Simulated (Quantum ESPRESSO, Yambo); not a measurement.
# Excitons of CdTe (F-43m): kernels and approximations, part 2 of 4

Aim: follow the lowest exciton of CdTe (F-43m) as the mesh is refined.

Quantum ESPRESSO 7.5 and Yambo 5.3.0; PBE and many-body steps on it, plane waves. Known limits of the many-body steps: not at the basis limit; no spin-orbit coupling; coarse k mesh; bindings not settled in the k mesh.

So far. Step 4 (Screening and self-energy, 4×4×4 mesh, 122 bands …): The gap on the mesh goes from 0.77 eV to 1.53 eV, a correction of +0.76 eV. Step 5 (Empty states on the mesh, 4×4×4 mesh, 37 bands): On this mesh the gap is 0.770 eV.

### 7. Excitons

Optical absorption needs the electron-hole interaction, solved here in a basis of vertical transitions on the mesh.

This step: Bethe-Salpeter equation on PBE with a scissors shift, plane waves, norm-conserving pseudopotentials.

Input file bse3.in:

```
optics
bss
bse
em1s
dipoles
rim_cut
RandQpts= 1000000
RandGvec= 1 RL
Chimod= "HARTREE"
BSKmod= "SEX"
BSEmod= "resonant"
BSSmod= "d"
BSENGexx= 20 Ry
BSENGBlk= 4 Ry
% BSEQptR
 1 | 1 |
%
% BSEBands
 20 | 23 |
%
% BEnRange
 0 | 4 | eV
%
% BDmRange
 0.1 | 0.1 | eV
%
BEnSteps= 81
% BLongDir
 1 | 0 | 0 |
%
% BndsRnXs
 14 | 37 |
%
NGsBlkXs= 4 Ry
% LongDrXs
 1 | 1 | 1 |
%
% KfnQP_E
 0.762 | 1.0 | 1.0 |
%
WRbsWF
FFTGvecs= 42 Ry
```

On the command line:

```bash
$ OMP_NUM_THREADS=1 mpirun -n 4 yambo -F bse3.in -J bse3 -C bse3 > bse3.log
```

Output:

```text
 Yambo, version 5.3.0

 [02] CORE Variables Setup
 =========================

  [... cell, symmetries and grids as in the set-up ...]

  [02.05] Energies & Occupations
  ==============================

  [X] === General ===
  [X] Electronic Temperature                        :  0.000000  0.000000 [eV K]
  [X] Bosonic    Temperature                        :  0.000000  0.000000 [eV K]
  [X] Finite Temperature mode                       : no
  [X] El. density                                   :  0.64683E+24 [cm-3]
  [X] Fermi Level                                   :  8.269562 [eV]

  [X] === Gaps and Widths ===
  [X] Conduction Band Min                           :  0.770494 [eV]
  [X] Valence Band Max                              :  0.000000 [eV]
  [X] Filled Bands                                  :  22
  [X] Empty Bands                                   :   23   37
  [X] Direct Gap                                    :  0.770494 [eV]
  [X] Direct Gap localized at k                     :  1
  [X] Indirect Gap                                  :  0.770494 [eV]
  [X] Indirect Gap between kpts                     :  1  1
  [X] Last valence band width                       :  2.192418 [eV]
  [X] 1st conduction band width                     :  3.488557 [eV]

 [03] Transferred momenta grid and indexing
 ==========================================

 [BZ sampling] Q-grid is User defined and/or read from the database

 IBZ Q-points                                      :   8
 BZ  Q-points                                      :   64

 K/Q-points units:
 rlu = crystal or reduced units; cc = cartesian coordinates; iku = interal k-units

 Q [1]          [rlu]:  0.000000  0.000000  0.000000
 Q [2]          [rlu]: -0.71308E-17 -0.71308E-17  0.25000
 Q [3]          [rlu]:  0.14262E-16  0.14262E-16 -0.50000
 Q [4]          [rlu]: -0.21313E-17  0.25000      0.25000
 Q [5]          [rlu]: -0.78397E-17  0.25000      0.50000
 Q [6]          [rlu]:  0.14262E-16  0.25000     -0.25000
 Q [7]          [rlu]:  0.42627E-17 -0.50000     -0.50000
 Q [8]          [rlu]:  0.250000 -0.500000 -0.250000

  [03.01] X + BSE indexes
  =======================

   [03.01.01] Sigma indexes
   ========================

 [04] Coloumb potential Random Integration (RIM)
 ===============================================

  [04.01] RIM initialization
  ==========================

  * Diagonal components only detected *

  8 x (sBL volume)        :  0.067544 [a.u.]
  sBZ random points       :  1000000
  Points outside the sBZ  :   7968281
  RL volume               :  0.540354 [a.u.]
  Integrated volume       :  0.542504 [a.u.]

  [04.02] RIM integrals
  =====================

  Gamma point sphere radius             :  0.073872 [a.u.]
  Points outside the sphere             :   800476
  [Int_sBZ(q=0) 1/q^2]*(Vol_sBZ)^(-1/3) =:  7.776341
                                 should be <:  7.795600

  Summary of Coulomb integrals for non-metallic bands |Q|[au] RIM/Bare

  Q [1] 0.100000E-4 0.997530 * Q [2] 0.222181 1.068569
  Q [4] 0.256552 1.068679 * Q [6] 0.362820 1.030574
  Q [5] 0.425444 1.023203 * Q [3] 0.444362 1.020753
  Q [7] 0.513105 1.016896 * Q [8] 0.573668 1.013852

 [05] External/Internal QP corrections
 =====================================

 [QP_apply] Action to be applied: USER defined scissor

  [05.01]  QP corrections report
  ==============================

  [K+QP] === General ===
  [K+QP] Electronic Temperature                     :  0.000000  0.000000 [eV K]
  [K+QP] Bosonic    Temperature                     :  0.000000  0.000000 [eV K]
  [K+QP] Finite Temperature mode                    : no
  [K+QP] El. density                                :  0.64683E+24 [cm-3]
  [K+QP] Fermi Level                                :  0.000000 [eV]

  [K+QP] === Gaps and Widths ===
  [K+QP] Conduction Band Min                        :  1.532494 [eV]
  [K+QP] Valence Band Max                           :  0.000000 [eV]
  [K+QP] Filled Bands                               :  22
[...]

 [11] Game Over & Game summary
```

This step gave:

```
transitions in the window                                      : 192
direct gap of the transition levels                            : 1.532 eV
lowest state                                                   : 1.448 eV
first strong exciton (over a fiftieth of the strongest listed) : 1.448 eV
binding of the lowest state below the direct gap               : 0.08482 eV
Coulomb term of one mesh cell                                  : 0.1023 eV
```

The binding is 0.83 times the screened Coulomb term of one mesh cell (0.10 eV), so it is not shown settled.

The lowest state lies at 1.448 eV, 0.085 eV under the direct gap.

Lines within 3 meV are set at the lowest of them, and the highest group, which the list may cut short, is left out; lines within 3 meV are set at the lowest of them, and the highest group, which the list may cut short, is left out. Exciton lines, with heights relative to the strongest:

```csv
position (eV),lines merged,"strength, relative"
1.448,3,100
3.003,3,74
3.076,3,0.0
3.099,2,0.0
3.121,5,0.0
3.126,3,0.5
```

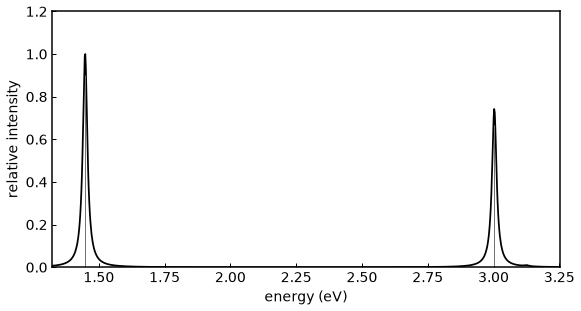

The exciton spectrum, broadened with Lorentzians of width 0.021 eV; bars mark the lines.

The ε₂ has structure finer than the step of the table below, so its rows give means over 0.2 eV, whole bins alone (the curve runs from 0 to 4 eV). Peaks (eV: height): BSE 1.45: 71.9, 3.00: 54.0; no electron-hole interaction 1.55: 61.0, 3.20: 41.4.

Field along x; broadening 0.1 eV; transition window only. Limits: finite bands, cutoff and mesh; no spin-orbit coupling; exciton not shown settled in the k mesh. Table of ε₂ by photon energy; means over each step:

```csv
photon energy (eV),BSE,no electron-hole interaction
0.2,0.557,0.439
0.4,0.763,0.586
0.6,1.13,0.832
0.8,1.86,1.30
1.0,3.75,2.36
1.2,11.6,5.84
1.4,51.7,27.1
1.6,26.4,41.9
1.8,6.24,8.99
2.0,2.98,3.30
2.2,2.21,2.00
2.4,2.41,1.72
2.6,4.03,2.06
2.8,13.0,3.62
3.0,42.2,12.0
3.2,16.4,34.9
3.4,6.58,21.1
3.6,2.60,5.63
3.8,1.77,2.50
```

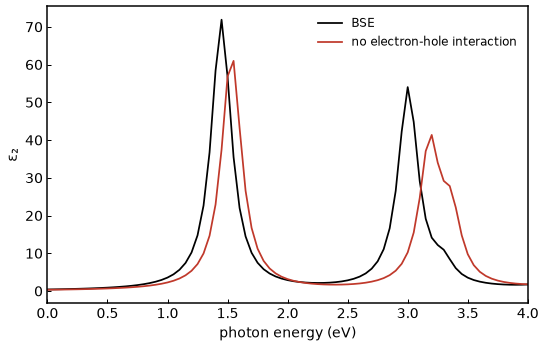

ε₂, plotted against photon energy.

### 8. Triplet (no exchange term)

bse4.in, as its differences from bse3.in of step 7:

```diff
@@ -12,3 +12,3 @@
 BSSmod= "d"
-BSENGexx= 20 Ry
+BSENGexx= 1 RL
 BSENGBlk= 4 Ry
```

On the command line:

```bash
$ OMP_NUM_THREADS=1 mpirun -n 4 yambo -F bse4.in -J bse4,bse3_W -C bse4 > bse4.log
```

Output:

```text
 Yambo, version 5.3.0

 [02] CORE Variables Setup
 =========================

  [... cell, symmetries and grids as in the set-up ...]

  [02.05] Energies & Occupations
  ==============================

  [X] === General ===
  [X] Electronic Temperature                        :  0.000000  0.000000 [eV K]
  [X] Bosonic    Temperature                        :  0.000000  0.000000 [eV K]
  [X] Finite Temperature mode                       : no
  [X] El. density                                   :  0.64683E+24 [cm-3]
  [X] Fermi Level                                   :  8.269562 [eV]

  [X] === Gaps and Widths ===
  [X] Conduction Band Min                           :  0.770494 [eV]
  [X] Valence Band Max                              :  0.000000 [eV]
  [X] Filled Bands                                  :  22
  [X] Empty Bands                                   :   23   37
  [X] Direct Gap                                    :  0.770494 [eV]
  [X] Direct Gap localized at k                     :  1
  [X] Indirect Gap                                  :  0.770494 [eV]
  [X] Indirect Gap between kpts                     :  1  1
  [X] Last valence band width                       :  2.192418 [eV]
  [X] 1st conduction band width                     :  3.488557 [eV]

 [03] Transferred momenta grid and indexing
 ==========================================

 IBZ Q-points                                      :   8
 BZ  Q-points                                      :   64

 K/Q-points units:
 rlu = crystal or reduced units; cc = cartesian coordinates; iku = interal k-units

 Q [1]          [rlu]:  0.000000  0.000000  0.000000
 Q [2]          [rlu]: -0.71308E-17 -0.71308E-17  0.25000
 Q [3]          [rlu]:  0.14262E-16  0.14262E-16 -0.50000
[...]

 [11] Game Over & Game summary
[key lines of the parts left out:]
```

The lowest triplet lies at 1.433 eV; without spin-orbit coupling triplets are dark, so no spectrum is read.

### 9. Empty states on the mesh, 6×6×6 mesh, 37 bands

This step: Quantum ESPRESSO 7.5; DFT, PBE, plane waves, norm-conserving pseudopotentials.

Input file pw.in:

```
&control
  calculation = 'nscf'
  prefix = 'x'
  outdir = 'o'
  pseudo_dir = 'pseudo'
/
&system
  ibrav = 0
  nat = 2
  ntyp = 2
  ecutwfc = 94.0
  nbnd = 37
  force_symmorphic = .true.
/
&electrons
  conv_thr = 1e-9
  electron_maxstep = 80
  diago_full_acc = .true.
  diago_thr_init = 5e-6
/
ATOMIC_SPECIES
  Cd 112.41 Cd.upf
  Te 127.6 Te.upf
CELL_PARAMETERS angstrom
  0.0000000000 3.2400000000 3.2400000000
  3.2400000000 0.0000000000 3.2400000000
  3.2400000000 3.2400000000 0.0000000000
ATOMIC_POSITIONS crystal
  Cd 0.0000000000 0.0000000000 0.0000000000
  Te 0.2500000000 0.2500000000 0.2500000000
K_POINTS automatic
  6 6 6 0 0 0
```

On the command line:

```bash
$ OMP_NUM_THREADS=1 mpirun -n 4 pw.x -nk 4 -in pw.in > pw.out
```

Output:

```text
[banner, memory and clock lines left out]
Program PWSCF v.7.5 starts

     Atomic positions and unit cell read from directory:
     o/x.save/

     Message from routine setup:
     using ibrav=0 with symmetry is DISCOURAGED, use correct ibrav instead

     G-vector sticks info

     bravais-lattice index     =            0
     lattice parameter (alat)  =       8.6588  a.u.
     unit-cell volume          =     459.0517 (a.u.)^3
     number of atoms/cell      =            2
     number of atomic types    =            2
     number of electrons       =        44.00
[...]
22.4963  25.3977  25.3977  26.3086  27.4170

          k = 0.2357 0.2357-0.2357 (  7072 PWs)   bands (ev):

  -150.4559-100.4824-100.4824-100.4824 -93.9054 -54.9602 -54.9602 -54.9602
[...]
0.2517   0.2517   0.3517   4.6935   7.6614   7.6614  10.2025  13.5145
    13.5145  14.5341  16.3415  17.2067  17.2067  20.5032  22.0859  22.0859
    22.8533  23.0925  23.0925  25.7219  27.7463

          k =-0.3536-0.3536 0.3536 (  7120 PWs)   bands (ev):

     [... further k-points ...]

     highest occupied, lowest unoccupied level (ev):     8.2696    9.0401

     XML data file, pseudopotentials, collected wavefunctions
```

The job ended after 7.3 s (4 MPI ranks; peak memory 0.33 GiB).

This step gave:

```yaml
gap: 0.7705 eV
k_of_the_valence_top: 0, 0, 0
k_of_the_conduction_bottom: 0, 0, 0
least_direct_gap: 0.7705 eV
k_points_computed: 16
lowest_point_of_the_top_converged_band_above_the_valence_top: 16.06 eV
```

On this mesh the gap is 0.770 eV.

### 10. Conversion and set-up

This step: Yambo 5.3.0; conversion and set-up on PBE, plane waves, norm-conserving pseudopotentials.

On the command line:

```bash
$ (cd o/x.save; p2y > p2y.log; mv SAVE ../..); yambo > setup.log
```

Output:

```text
 Yambo, version 5.3.0

 [02] CORE Variables Setup
 =========================

  [02.01] Unit cells
  ==================

  Cell kind             :  FCC
  Atoms in the cell     :  Cd  Te
  number of Cd atoms    :  1
  number of Te atoms    :  1

  List of atomic masses
  Mass of Cd    :  112.4100
  Mass of Te    :  127.6000

  List of atomic coordinates    : [cc]
  Cd1       :  0.000000  0.000000  0.000000  order 1
  Te1       :  3.061356  3.061356  3.061356  order 2

  Alat factors          :  6.122713  6.122713  6.122713 [a.u.]
  Direct lattice volume :  459.0517 [a.u.]
[...]
Q [ 1]         [rlu]:  0.000000  0.000000  0.000000
 Q [ 2]         [rlu]: -0.71869E-18 -0.71869E-18  0.16667
 Q [ 3]         [rlu]: -0.14374E-17 -0.14374E-17  0.33333
[...]
Q [ 8]         [rlu]:  0.68355E-16  0.16667     -0.33333
 Q [ 9]         [rlu]:  0.14374E-17  0.16667     -0.16667
 Q [10]         [rlu]: -0.28418E-17  0.33333      0.33333
     [... 4 further rows ...]
 Q [15]         [rlu]:  0.166667  0.333333 -0.333333
 Q [16]         [rlu]:  0.166667 -0.500000 -0.333333

  [03.01] X indexes
  =================

   [03.01.01] Sigma indexes
   ========================

 [06] Game Over & Game summary
```

(Continued in part 3 of 4.)

[Paths, hosts, dates, memory and timing lines, banners, echoed tables and standing remarks are left out of the program output.]

[Logs are printed without paths, hosts, clocks, repeated set-up lines and the standing remarks that a program may print on its own settings, such as how far it seeks lower states.]

[Runs of the session that timed out or met a known fault of the program may be left out.]

[Hosts, paths, dates, database ids (printed as entryN), source tags and the programs' standing remarks are cut or masked in the printed files.]
